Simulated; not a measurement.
## Computing U for Co in BaCo2As2

Aim: a Hubbard U for Co in BaCo2As2 from linear response.

Main program and level: unnamed code; functionals named at each step; plane waves, collinear spin, no spin–orbit coupling.

## (1) Set-up

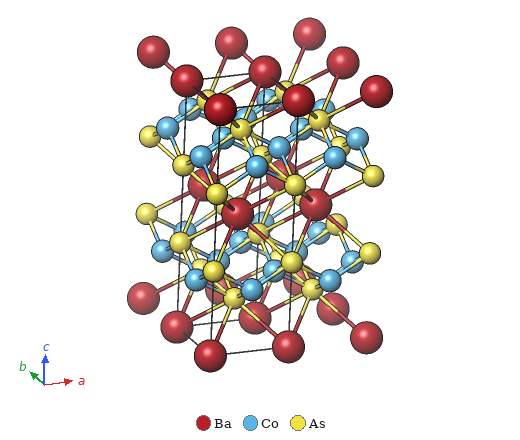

The cell as given, slightly off an axis (barium red, cobalt blue, arsenic yellow). 2×2×1 cells are drawn. This picture shows the conventional cell, with its axes. Some periodic images of atoms are drawn too.

The cell comes from a database of computed structures, and need not be the one that the compound takes in experiment.

## (2) Choosing the state

The response depends on the magnetic state, so a state is chosen first.

2 starts were run under PBE; the lowest per atom is taken, and its run is shown. Energies are taken at zero occupation width. All starts end ferromagnetic.

input.yaml reads:

```yaml
crystal:
  lattice:
    - [-2.000967843, 2.000967843, 6.195605627]
    - [2.000967843, -2.000967843, 6.195605627]
    - [2.000967843, 2.000967843, -6.195605627]
  atoms:
    - { symbol: Ba, position: [0.0, 0.0, 0.0] }
    - { symbol: Co, position: [0.75, 0.25, 0.5], spin: 2.0 }
    - { symbol: Co, position: [0.25, 0.75, 0.5], spin: 2.0 }
    - { symbol: As, position: [0.65708188, 0.65708188, 0.0] }
    - { symbol: As, position: [0.34291812, 0.34291812, 0.0] }
magnetization:
  spin_polarized: true
kpoints:
  mp_grid: { grid: [11, 11, 11] }
hamiltonian:
  xc: pbe
scf:
  occupations: { method: fermi_dirac, width: 0.09 }
output:
  eigenvalues: true
```

Launch:

```
$ dft run input.yaml --threads 4 --pin off --max-ram 8192MiB --backend cpu --events-out ev --progress --plain --runs-dir out
```

Numbers of over 12 decimals in the logs are rounded to 6 here.

What it wrote:

```text
basis.fft_grid_basis auto: the FFT boxes are laid along the combinations [[1, 0, 1], [0, 1, 1], [0, 0, 1]] of the cell's own vectors, 4.002, 4.002 and 6.811 Å long. The dense box has 27×27×48 points. Along the cell's own vectors, as sized, it would have 48×48×48, 3.16 times as many. Of the 16 symmetry operations that the crystal satisfies within crystal.symmetry.tolerance (time reversal apart; of a slab, those that k [...]
Engine: dft, aarch64-unknown-linux-gnu
Pseudopotentials: kind: paw
Pseudopotential: Ba, paw, valence charge 10, recommended cutoff 420 eV (normal), Ba.paw
Pseudopotential: Co, paw, valence charge 17, recommended cutoff 420 eV (normal), Co.paw
Pseudopotential: As, paw, valence charge 15, recommended cutoff 420 eV (normal), As.paw
Functional definition: PBE
  parameter kappa = 0.804
  parameter beta = 0.066725
  exchange = pbe_x(kappa = kappa, mu = beta*pi^2/3)
  correlation = pbe_c(beta = beta)
Crystal: 5 atoms, lattice volume = 99.226 Å³
Basis set: ecut = 420 eV, 1953 PW (Γ), FFT grids on a1+a3, a2+a3, a3
Bands: 47, of which v1, the nominal top of the filled ones, is band 37 counted from 1 (36 counted from 0)
Symmetry: 16 space group operations
Space group: I4/mmm (ITA 139), of the structure as read, at distance tolerance 4.6e-5 Å
Magnetic group: BNS 139.531 (UNI 1191), of the structure as read, at distance tolerance 4.6e-5 Å
k-points: 126 of 1331
Non-local potential: Ba, projectors of the file, l = 0: 3, l = 1: 2, l = 2: 2, l = 3: 2
Non-local potential: Co, projectors of the file, l = 0: 3, l = 1: 2, l = 2: 3, l = 3: 1
[...]
SCF 1 converged in 14 iterations: F = -25917.241185 eV  dr2 = 7.47e-9
[...]
SCF converged after 14 iterations
Magnetization: 1.0361 μB (37.5180 up, 36.4820 down)
Absolute magnetization: 1.1318 μB (∫|ρ↑−ρ↓|, with the PAW one-centre terms)
Spin contamination: 0.0472 ħ² per cell (⟨S²⟩ above its minimum at these occupations)
Per-site moments (μB) at R_I (Å): [(0.010111, 1.416765), (0.508229, 0.952287), (0.508229, 0.952287), (7.052455898652383e-5, 0.952287), (7.052455898669536e-5, 0.952287)]
Free energy (F): -25917.241185 eV
Harris-Foulkes:  -25917.241185 eV  (|F-HF|=6.41e-9)
Internal energy: -25917.148217 eV  (E = F + TS)
E sigma→0 (E₀):  -25917.194701 eV
Entropy (-TS):   -0.092968 eV (-18.594 meV/atom)
Fermi energy:    12.777575 eV
--- Per-component energies (eV) ---
  E_band       = -1089.919015
  E_kinetic    = 1288.995656
  E_local      = -13907.518064  (includes V_loc(G=0)·N_el)
  E_nonlocal   = -364.710765
  E_hartree    = 6582.321263
  E_xc         = -646.283831
  E_vxc        = -707.146545  (∫ρ·V_xc dr)
  E_paw        = -11935.158485  (= ΣΔE_a)
  E_vpaw       = -564.193178  (= ΣTr[D̂ρ^β])
  E_aug_tail   = 0.000217  (compensation charges beyond the density's cutoff)
  E_ewald      = -6934.794207
  E_smearing   = -0.092968  (= −TS)
  E_closure    = 0.000000  (closes the sum)
  Σ components = -25917.241185   (vs F -25917.241185, Δ=0.00e0)
--- Band table (eV; the first three rows and the last of 252) ---
  k-point 0 ↑: bands = [... 33 lower, 11.6286, 11.9281, 11.9281, 11.9286, 13.0722, 14.9322, 14.9322, 15.5543, ... 6 higher]
  k-point 1 ↑: bands = [... 33 lower, 11.5549, 11.6372, 11.8185, 12.1773, 13.1159, 14.1924, 15.0781, 15.2687, ... 6 higher]
  k-point 2 ↑: bands = [... 33 lower, 11.4665, 11.5056, 11.5617, 12.2883, 13.1207, 13.5119, 14.8182, 15.5397, ... 6 higher]
  k-point 125 ↓: bands = [... 33 lower, 12.0832, 12.3198, 12.5812, 12.7607, 13.0326, 13.8349, 14.6827, 14.9325, ... 6 higher]
```

Run time: 29 s. Hardware: 4 threads of Arm Neoverse V2, shared host; peak memory 1 GiB; 1.9 min of CPU time.

Reading the cycles: dr2 is the Hartree energy of the density residual (eV), the measure of convergence; HF is the Harris–Foulkes estimate of the energy, which meets the free energy F at convergence.

```csv
start,atoms,final state,energy (meV an atom)
parallel ++,5,ferromagnetic,0.0
compensated +−,5,ferromagnetic,0.0
```

Spin moment in the sphere by atom:

```csv
atom,spin moment in the sphere (μB)
Ba1,0.010
Co2,0.508
Co3,0.508
As4,0.000
As5,0.000
```

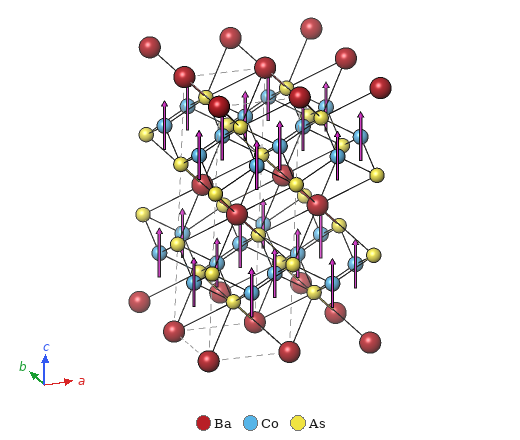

Spin moment in the sphere as arrows, the longest 0.508 μB. Up and down stand for the sign. Arrows give size and sign along the axis of quantisation, drawn up and down the page. 2×2×1 conventional cells are drawn. Some periodic images of atoms are drawn too.

Spin density of the compensated +− start:

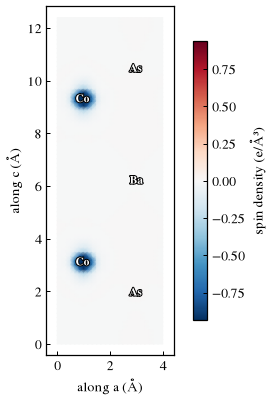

Spin density in the ac plane of the conventional cell at fractional y = 0.000, with atoms of Ba and Co and As within 0.2 Å of it. The map starts off the cell's origin, so that atoms lie inside it.

## (3) PBE

A run without U, to see what the plain functional makes of this start.

input.yaml, as its differences from that of step 2:

```diff
@@ -7,4 +7,4 @@
     - { symbol: Ba, position: [0.0, 0.0, 0.0] }
-    - { symbol: Co, position: [0.75, 0.25, 0.5], spin: 2.0 }
-    - { symbol: Co, position: [0.25, 0.75, 0.5], spin: 2.0 }
+    - { symbol: Co, position: [0.75, 0.25, 0.5], spin: 0.6 }
+    - { symbol: Co, position: [0.25, 0.75, 0.5], spin: 0.6 }
     - { symbol: As, position: [0.65708188, 0.65708188, 0.0] }
@@ -18,3 +18,3 @@
 scf:
-  occupations: { method: fermi_dirac, width: 0.09 }
+  occupations: { method: fermi_dirac, width: 0.1 }
 output:
```

What it wrote:

```text
[...]
Crystal: 5 atoms, lattice volume = 99.226 Å³
Basis set: ecut = 420 eV, 1953 PW (Γ), FFT grids on a1+a3, a2+a3, a3
Bands: 46, of which v1, the nominal top of the filled ones, is band 37 counted from 1 (36 counted from 0)
Symmetry: 16 space group operations
[...]
k-points: 126 of 1331
[...]
Starting moments: Σ|m| = 1.2 μB on 2 of 5 sites
[...]
SCF iter   1: F=—  HF=-25915.738682 eV  |F-HF|=—  |Δ(HF+E_count)|=         —  Δρ=3.95e-2 (↑3.95e-2 ↓2.34e-2)  dr2=6.71e0  dr2_m=2.58e-1  M=0.576 μB ∫|m|=0.678 μB  β_m=0.30  ethr=3.10e-3  ⟨swp⟩=9.2  Hψ=56074  notcnv=0  defer=58
[...]
SCF iter  14: F=-25917.252217 eV  HF=-25917.252217 eV  |F-HF|=5.60e-10  |Δ(HF+E_count)|=   1.38e-9  Δρ=4.20e-7 (↑3.80e-7 ↓4.20e-7)  dr2=8.69e-10  dr2_m=1.06e-12  M=1.009 μB ∫|m|=1.101 μB  ethr=7.07e-12  ⟨swp⟩=9.8  Hψ=46882  notcnv=0
SCF 1 converged in 14 iterations: F = -25917.252217 eV  dr2 = 8.69e-10
[...]
the search or the solves at the SCF's close seem to have found levels that the self-consistency loop had missed (the run counts 2). By its estimate they hold under 1e-12 electrons; where the run keeps them, the occupations were computed again with them
SCF converged after 14 iterations
Magnetization: 1.0085 μB (37.5043 up, 36.4957 down)
Absolute magnetization: 1.1020 μB (∫|ρ↑−ρ↓|, with the PAW one-centre terms)
[...]
Per-site moments (μB) at R_I (Å): [(0.00948748, 1.416765), (0.495390, 0.952287), (0.495390, 0.952287), (0.000129443, 0.952287), (0.000129443, 0.952287)]
Free energy (F): -25917.252217 eV
[...]
Internal energy: -25917.134763 eV  (E = F + TS)
E sigma→0 (E₀):  -25917.193490 eV
Entropy (-TS):   -0.117454 eV (-23.491 meV/atom)
Fermi energy:    12.775130 eV
[...]
--- Band table (eV; the first three rows and the last of 252) ---
  k-point 0 ↑: bands = [... 33 lower, 11.6315, 11.9304, 11.9304, 11.9395, 13.0749, 14.9336, 14.9336, 15.5551, ... 5 higher]
  k-point 1 ↑: bands = [... 33 lower, 11.5578, 11.6431, 11.8207, 12.1845, 13.1185, 14.1944, 15.0798, 15.2697, ... 5 higher]
  k-point 2 ↑: bands = [... 33 lower, 11.4708, 11.5088, 11.5638, 12.2958, 13.1230, 13.5147, 14.8191, 15.5418, ... 5 higher]
  k-point 125 ↓: bands = [... 33 lower, 12.0793, 12.3127, 12.5779, 12.7547, 13.0199, 13.8321, 14.6792, 14.9288, ... 5 higher]
```

It took 33 s on 4 threads; peak memory 1 GiB.

Numbers from this step:

```
magnetization  : 1.009 μB
final state    : ferromagnetic
largest moment : 0.495 μB
```

## (4) PBE, one cell

The cheapest recipe shifts the site in the one cell.

input.yaml, as its differences from that of step 3:

```diff
@@ -14,5 +14,8 @@
 kpoints:
-  mp_grid: { grid: [11, 11, 11] }
+  mp_grid: { grid: [10, 10, 10] }
 hamiltonian:
   xc: pbe
+  hubbard:
+    sites: [{ species: Co, l: d, u_eff: linear-response }]
+    projectors: ortho-atomic
 scf:
```

What it wrote:

```text
[...]
davidson cushion auto → off  (block headroom 8 ≥ Hubbard manifold empty extent 3; pin scf.eigensolver.cushion to override)
LR-U cycle 1: input U_eff = [0.000, 0.000] eV
Crystal: 5 atoms, lattice volume = 99.226 Å³
Basis set: ecut = 420 eV, 1953 PW (Γ), FFT grids on a1+a3, a2+a3, a3
Bands: 46, of which v1, the nominal top of the filled ones, is band 37 counted from 1 (36 counted from 0)
Symmetry: 16 space group operations
[...]
k-points: 102 of 1000
[...]
Starting moments: Σ|m| = 1.2 μB on 2 of 5 sites
[...]
iter 1 solved again at ethr=2.38e-2 eV; its pass at ethr=1.00e-1 eV (dr2=1.76e1 eV) is discarded
[...]
SCF iter  11: F=—  HF=-25917.249521 eV  |F-HF|=—  |Δ(HF+E_count)|=   9.49e-4  Δρ=5.70e-4 (↑4.34e-4 ↓5.70e-4)  dr2=2.26e-5  dr2_m=2.26e-4  M=0.922 μB ∫|m|=0.998 μB  β_m=0.30  ethr=9.68e-8  ⟨swp⟩=4.0  Hψ=23536  notcnv=0  defer=4
[...]
spin-set hold released at iteration 11 (site moments contracting): the magnetisation degrees of freedom join the quasi-Newton model from the next iteration; the mixer history was flushed
SCF iter  12: F=—  HF=-25917.250378 eV  |F-HF|=—  |Δ(HF+E_count)|=   8.57e-4  Δρ=7.86e-4 (↑6.79e-4 ↓7.86e-4)  dr2=1.73e-5  dr2_m=4.84e-4  M=0.931 μB ∫|m|=1.008 μB  β_m=0.55  ethr=3.06e-8  ⟨swp⟩=4.3  Hψ=25035  notcnv=0  defer=2
[...]
SCF iter  25: F=-25917.252354 eV  HF=-25917.252354 eV  |F-HF|=1.09e-11  |Δ(HF+E_count)|=  7.28e-12  Δρ=3.83e-8 (↑1.77e-8 ↓3.83e-8)  dr2=1.93e-12  dr2_m=1.80e-13  M=1.005 μB ∫|m|=1.099 μB  ethr=1.57e-12 (applied; sched 1.00e-12)  ⟨swp⟩=2.0  Hψ=17309  notcnv=0
SCF 1 converged in 25 iterations: F = -25917.252354 eV  dr2 = 1.93e-12
[...]
Symmetry: 8 space group operations
k-points: 102 of 1000 (time reversal used)
[...]
Starting moments: Σ|m| = 1.2 μB on 2 of 5 sites; this step starts from the density that it was given
[...]
eigensolver tolerance schedule calibrated: the retry pair's looser diagonalisation under-reported the residual by θ = 0.55 (0.25/decade); ethr = c·dr2/N_el runs at the constant in force after the calibration composes with the one it found (an armed cap, an earlier calibration), c = 1.5e-2
[...]
SCF 2 converged in 17 iterations: F = -25917.151422 eV  dr2 = 2.91e-13
LR-U cycle 1: largest |computed − input| of the U and V asked for = 6.8324 eV
LR-U result after 1 cycle(s), on one cell, whose images are shifted too, at d_alpha = 0.0125 eV:
  orbit [1, 2]: n₀ = 8.0753, χ₀ = -0.8866 eV⁻¹, χ = -0.1250 eV⁻¹, U = 6.832 eV (written back: yes)
Signs of the perturbation — each orbit's converged response is one sign's alone; on orbit [1, 2], the minus sign is not solved: the plus sign's trace and free energy read its response alike
[...]
SCF 3 converged in 26 iterations: F = -25908.723058 eV  dr2 = 2.99e-9
[...]
Symmetry: 4 space group operations
k-points: 282 of 1000
[...]
SCF 4 converged in 8 iterations: F = -25909.678983 eV  dr2 = 8.78e-10
[...]
SCF 5 converged in 2 iterations: F = -25909.678983 eV  dr2 = 1.01e-10
Symmetry: 2 space group operations
k-points: 504 of 1000
[...]
SCF 6 converged in 2 iterations: F = -25909.678983 eV  dr2 = 2.21e-10
SCF converged after 2 iterations
Magnetization: 3.8240 μB (38.9120 up, 35.0880 down)
Absolute magnetization: 4.0763 μB (∫|ρ↑−ρ↓|, with the PAW one-centre terms)
[...]
Per-site moments (μB) at R_I (Å): [(0.024343, 1.416765), (1.806245, 0.952287), (1.806245, 0.952287), (-0.025315, 0.952287), (-0.025315, 0.952287)]
Free energy (F): -25909.678983 eV
[...]
Internal energy: -25909.618216 eV  (E = F + TS)
E sigma→0 (E₀):  -25909.648599 eV
Entropy (-TS):   -0.060767 eV (-12.153 meV/atom)
Fermi energy:    12.715261 eV
[...]
--- Band table (eV; the first three rows and the last of 564) ---
  k-point 0 ↑: bands = [... 33 lower, 8.1125, 9.6583, 10.0351, 10.3620, 13.2337, 13.9080, 14.2666, 14.7336, ... 5 higher]
  k-point 1 ↑: bands = [... 33 lower, 8.0555, 9.7221, 9.8868, 10.1873, 12.8926, 13.2369, 14.4325, 14.5840, ... 5 higher]
  k-point 2 ↑: bands = [... 33 lower, 8.2084, 9.5828, 9.6873, 9.8065, 12.2433, 12.4539, 14.0460, 15.5316, ... 5 higher]
  k-point 281 ↓: bands = [... 33 lower, 11.8047, 12.0407, 13.6105, 13.7371, 14.4641, 15.0734, 15.9232, 16.6989, ... 5 higher]
Occupation matrices written to <dir>
```

Wall time 11 min (4 threads); peak memory 6.8 GiB.

Bare and screened response, and U:

```csv
site,electrons,χ₀ (1/eV),χ (1/eV),U (eV)
Co2 and 1 alike,8.075,-0.8866,-0.1250,6.83
```

For Co2 the on-site elements alone give 1/χ₀ − 1/χ = 6.87 eV, the inverses of the full matrices 6.67 eV, and the program reports 6.83 eV, after an interpolation towards a dense mesh that it makes on unshifted meshes and on single cells of several shells. The state, moments and gap printed next belong to the closing SCF at this U.

Numbers from this step:

```
magnetization  : 3.824 μB
final state    : ferromagnetic
largest moment : 1.806 μB
```

U on Co is 6.83 eV. All images of the site are shifted together here, so the value is not converged.

The run warns that the state on which the response was measured is in doubt.

[end of part 1 of 2]

[Logs and program files are shortened in this print: banners, set-up blocks, solver, clock and traceback lines can be left out without a mark of their own.]

[Logs are printed without paths, hosts, clocks, repeated set-up lines and the standing remarks that a program may print on its own settings, such as how far it seeks lower states.]

[Hosts, paths, dates, database ids (printed as entryN), source tags and the programs' standing remarks are cut or masked in the printed files.]

[Where a cell is said to come from a database of computed structures, the database is the Materials Project.]
